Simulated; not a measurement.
# ε₂ of BN by r²SCAN, PBEsol and PBE

Qingsongite (BN) in the cubic space group F4̄3m; a = 3.615 Å. The same cell was run with r²SCAN, PBEsol and PBE on 16 × 16 × 16 k-points with the bands interpolated in between, from independent transitions between the bands. The plot shows ε₂.

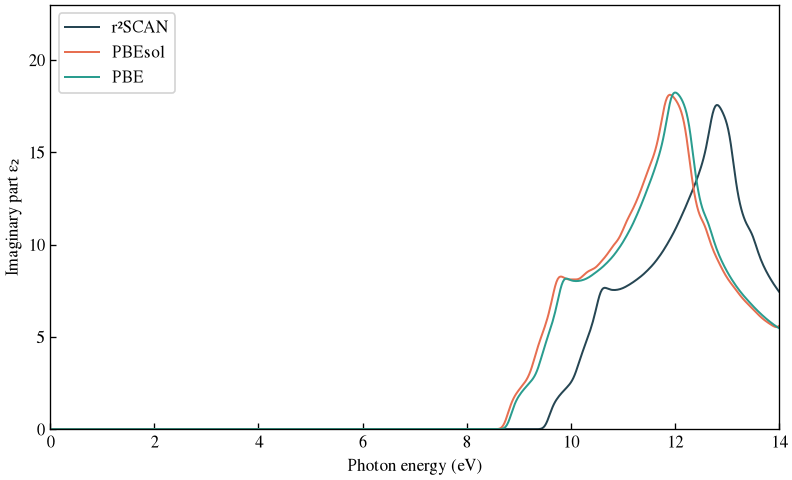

| functional | smallest vertical gap (eV) | ε∞ | one peak of ε₂ (eV) |
| --- | --- | --- | --- |
| r²SCAN | 9.56 | 4.42 | 12.8 |
| PBEsol | 8.77 | 4.78 | 11.9 |
| PBE | 8.83 | 4.71 | 12.0 |

r²SCAN opens the widest vertical gap, 9.56 eV, 0.79 eV more than PBEsol, and has the lowest ε∞. Moved up by 0.90 eV, the curve of PBEsol stays within 8 % of the tallest peak from that of r²SCAN. Excitons are missing, so measured absorption is stronger near its onset. Local fields are left out. With r²SCAN the smallest gap of all, 5.00 eV, is indirect; the weak absorption that sets in there needs phonons and is missing here. All of these functionals as a rule give too small a gap.

Unless a measurement is named, the values are calculated.

Measured cost of the runs behind these results (SCF, optical response and bands, BN, 2 atoms, k-mesh 11×11×11, dense mesh 16×16×16), all on 4 threads of Arm Neoverse N1, shared host:

| level | cutoff | wall time |
| --- | --- | --- |
| PBEsol | 420 eV | 4 s |
| r2SCAN | 500 eV | 8.6 s |
| PBE | 420 eV | 6.2 s |
